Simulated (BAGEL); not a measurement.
# C2H6OS (dimethyl sulfoxide) at HF/6-31G(d) (density fitting with cc-pvqz-jkfit, spherical functions)

Aim: the vertical ionisation energy of C2H6OS (dimethyl sulfoxide) at HF/6-31G* (density fitting with cc-pvqz-jkfit, spherical functions), from 2 runs. 

The results are computed with BAGEL 1.2.2.

**What was measured.**

NIST CCCBDB quotes, for the gas: dipole moment 3.96 D.

The results are compared with them further down.

## 1. The system as given

The species is C2H6OS (10 atoms), meant as a singlet with charge 0. SMILES: `CS(C)=O`. The shape is that of a PBE0-D4/def2-TZVP optimisation.

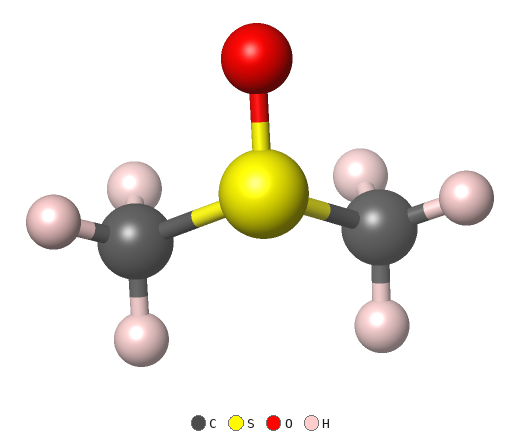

The structure, seen from a chosen angle (carbon dark grey, sulfur yellow, oxygen red, hydrogen pink).

## 2. The energy at HF/6-31G(d) (density fitting with cc-pvqz-jkfit, spherical functions)

hf.json reads:

```json
{ "bagel": [

{
  "title": "molecule",
  "basis": "6-31gs.json",
  "df_basis": "cc-pvqz-jkfit",
  "angstrom": "true",
  "geometry": [
    { "atom": "C", "xyz": [   -0.538550,    1.024850,   -0.710330 ] },
    { "atom": "S", "xyz": [    0.372860,   -0.522470,   -0.813650 ] },
    { "atom": "C", "xyz": [    0.684560,   -0.688070,    0.950140 ] },
    { "atom": "O", "xyz": [   -0.608280,   -1.572080,   -1.173760 ] },
    { "atom": "H", "xyz": [   -0.871540,    1.260960,   -1.720890 ] },
    { "atom": "H", "xyz": [   -1.402420,    0.887630,   -0.057570 ] },
    { "atom": "H", "xyz": [    0.113550,    1.818420,   -0.341200 ] },
    { "atom": "H", "xyz": [   -0.268360,   -0.698370,    1.482150 ] },
    { "atom": "H", "xyz": [    1.320930,    0.128790,    1.295130 ] },
    { "atom": "H", "xyz": [    1.197260,   -1.639630,    1.089980 ] }
  ]
},
{
  "title": "hf"
},
{
  "title": "print",
  "file": "orbitals.molden",
  "orbitals": "true"
}

]}
```

The basis set 6-31G* is read from a file made from the Basis Set Exchange's data (not shown).

Run with:

```console
$ BAGEL_NUM_THREADS=1 BAGEL hf.json > hf.out
```

The log of the run:

```text
* using 1 threads per process

  ===============================================================
  ===============================================================

  *** Geometry ***

  { "atom" : "C", "xyz" : [     -1.017712,      1.936686,     -1.342329 ] },
  { "atom" : "S", "xyz" : [      0.704603,     -0.987325,     -1.537576 ] },
  { "atom" : "C", "xyz" : [      1.293631,     -1.300264,      1.795504 ] },
  { "atom" : "O", "xyz" : [     -1.149483,     -2.970801,     -2.218085 ] },
  { "atom" : "H", "xyz" : [     -1.646972,      2.382869,     -3.252011 ] },
  { "atom" : "H", "xyz" : [     -2.650190,      1.677378,     -0.108792 ] },
  { "atom" : "H", "xyz" : [      0.214578,      3.436316,     -0.644775 ] },
  { "atom" : "H", "xyz" : [     -0.507127,     -1.319728,      2.800858 ] },
  { "atom" : "H", "xyz" : [      2.496196,      0.243378,      2.447441 ] },
  { "atom" : "H", "xyz" : [      2.262494,     -3.098452,      2.059764 ] },

  Number of auxiliary basis functions:      772

  Since a DF basis is specified, we compute 2- and 3-index integrals:
    o Being stored without compression. Storage requirement is 0.032 GB

  Number of basis functions:       72
  Number of electrons      :       42

    * METHOD: MOLECULE                             0.58

  *** RHF ***

  === Nuclear Repulsion ===
   185.0606261889

      * DIIS with orbital gradients will be used.

  === RHF iteration (6-31gs.json) ===
      0       -551.28889656          0.02241999           0.09
      1       -551.40558800          0.01715056           0.09
      2       -551.53088570          0.00235926           0.09
      3       -551.53379096          0.00070184           0.09
      4       -551.53407909          0.00012376           0.08
      5       -551.53409444          0.00003355           0.08
      6       -551.53409612          0.00001249           0.08
      7       -551.53409637          0.00000417           0.08
      8       -551.53409640          0.00000166           0.08
      9       -551.53409640          0.00000072           0.08
     10       -551.53409640          0.00000024           0.08
     11       -551.53409640          0.00000011           0.08
     12       -551.53409640          0.00000003           0.08
     13       -551.53409640          0.00000001           0.08
     14       -551.53409640          0.00000000           0.08
    * SCF iteration converged.

    * Permanent dipole moment:
           (   -0.653193,    -1.346518,    -0.907953) a.u.

    * METHOD: HF                                   1.45

    * METHOD: PRINT                                0.01

  ===============================================================
```

It took 2.1 s on 1 thread of Arm Neoverse V2, shared host; peak memory 0.14 GiB.

## 3. The doublet cation, same level

input.json reads:

```json
{ "bagel": [

{
  "title": "molecule",
  "basis": "6-31gs.json",
  "df_basis": "cc-pvqz-jkfit",
  "angstrom": "true",
  "geometry": [
    { "atom": "C", "xyz": [      -0.538550,       1.024850,      -0.710330 ] },
    { "atom": "S", "xyz": [       0.372860,      -0.522470,      -0.813650 ] },
    { "atom": "C", "xyz": [       0.684560,      -0.688070,       0.950140 ] },
    { "atom": "O", "xyz": [      -0.608280,      -1.572080,      -1.173760 ] },
    { "atom": "H", "xyz": [      -0.871540,       1.260960,      -1.720890 ] },
    { "atom": "H", "xyz": [      -1.402420,       0.887630,      -0.057570 ] },
    { "atom": "H", "xyz": [       0.113550,       1.818420,      -0.341200 ] },
    { "atom": "H", "xyz": [      -0.268360,      -0.698370,       1.482150 ] },
    { "atom": "H", "xyz": [       1.320930,       0.128790,       1.295130 ] },
    { "atom": "H", "xyz": [       1.197260,      -1.639630,       1.089980 ] }
  ]
},

{ "title": "uhf", "charge": 1, "nopen": 1 },

{ "title": "print", "file": "orbitals.molden", "orbitals": "true" }

]}
```

The basis set 6-31G* is read from a file made from the Basis Set Exchange's data (not shown).

Run with:

```console
$ BAGEL_NUM_THREADS=1 BAGEL input.json > input.out
```

The log of the run:

```text
* using 1 threads per process

  ===============================================================
  ===============================================================

  *** Geometry ***

  { "atom" : "C", "xyz" : [     -1.017712,      1.936686,     -1.342329 ] },
  { "atom" : "S", "xyz" : [      0.704603,     -0.987325,     -1.537576 ] },
  { "atom" : "C", "xyz" : [      1.293631,     -1.300264,      1.795504 ] },
  { "atom" : "O", "xyz" : [     -1.149483,     -2.970801,     -2.218085 ] },
  { "atom" : "H", "xyz" : [     -1.646972,      2.382869,     -3.252011 ] },
  { "atom" : "H", "xyz" : [     -2.650190,      1.677378,     -0.108792 ] },
  { "atom" : "H", "xyz" : [      0.214578,      3.436316,     -0.644775 ] },
  { "atom" : "H", "xyz" : [     -0.507127,     -1.319728,      2.800858 ] },
  { "atom" : "H", "xyz" : [      2.496196,      0.243378,      2.447441 ] },
  { "atom" : "H", "xyz" : [      2.262494,     -3.098452,      2.059764 ] },

  Number of auxiliary basis functions:      772

  Since a DF basis is specified, we compute 2- and 3-index integrals:
    o Being stored without compression. Storage requirement is 0.032 GB

  Number of basis functions:       72
  Number of electrons      :       42

    * METHOD: MOLECULE                             0.57

  *** Open-shell HF ***

  === Nuclear Repulsion ===
   185.0606261889

      * DIIS with orbital gradients will be used.

  === UHF iteration (6-31gs.json) ===
      0       -550.93248676          0.04696707           0.18
      1       -551.02305910          0.04331755           0.17
      2       -551.07701220          0.03650649           0.19
      3       -551.23406467          0.00309232           0.19
      4       -551.24189995          0.00240296           0.18
      5       -551.24690444          0.00201758           0.17
      6       -551.25398889          0.00081603           0.19
      7       -551.25501013          0.00036711           0.20
      8       -551.25520103          0.00021873           0.19
      9       -551.25527798          0.00014810           0.20
     10       -551.25532130          0.00010255           0.19
     11       -551.25533523          0.00004806           0.20
     12       -551.25533887          0.00002417           0.20
     13       -551.25533967          0.00000902           0.20
     14       -551.25533984          0.00000423           0.20
     15       -551.25533989          0.00000160           0.20
     16       -551.25533990          0.00000076           0.20
     17       -551.25533990          0.00000054           0.20
     18       -551.25533990          0.00000029           0.19
     19       -551.25533990          0.00000020           0.18
     20       -551.25533990          0.00000009           0.17
     21       -551.25533990          0.00000005           0.17
     22       -551.25533990          0.00000002           0.17
     23       -551.25533990          0.00000001           0.17
     24       -551.25533990          0.00000001           0.18
    * SCF iteration converged.

    * S^2 (UHF) is 0.7703

    * Permanent dipole moment:
           (   -0.351992,    -0.827129,    -0.594007) a.u.

    * METHOD: UHF                                  4.86

    * METHOD: PRINT                                0.01

  ===============================================================
```

Wall time 5.7 s (1 thread of Arm Neoverse V2, shared host); peak memory 0.14 GiB.

## 4. What came out

Level: HF/6-31G* (density fitting with cc-pvqz-jkfit, spherical functions).

```
                                          quantity          value
                      singlet C2H6OS: total energy  -551.53410 Eh
                     singlet C2H6OS: dipole moment         4.45 D
                       singlet C2H6OS: HOMO energy       -9.79 eV
                       singlet C2H6OS: LUMO energy        5.42 eV
                     singlet C2H6OS: HOMO–LUMO gap       15.21 eV
                      doublet cation: total energy  -551.25534 Eh
                              doublet cation: ⟨S²⟩          0.770
vertical ionisation energy (to the doublet cation)       7.585 eV
```

The vertical ionisation energy comes to 7.59 eV (175 kcal/mol). The negative HOMO energy of the first species, 9.79 eV, lies 2.20 eV above that difference. At HF/6-31G*: Experiment gives 3.96 D for the dipole moment (NIST CCCBDB), so the computed value is 0.49 D (12 %) too high.
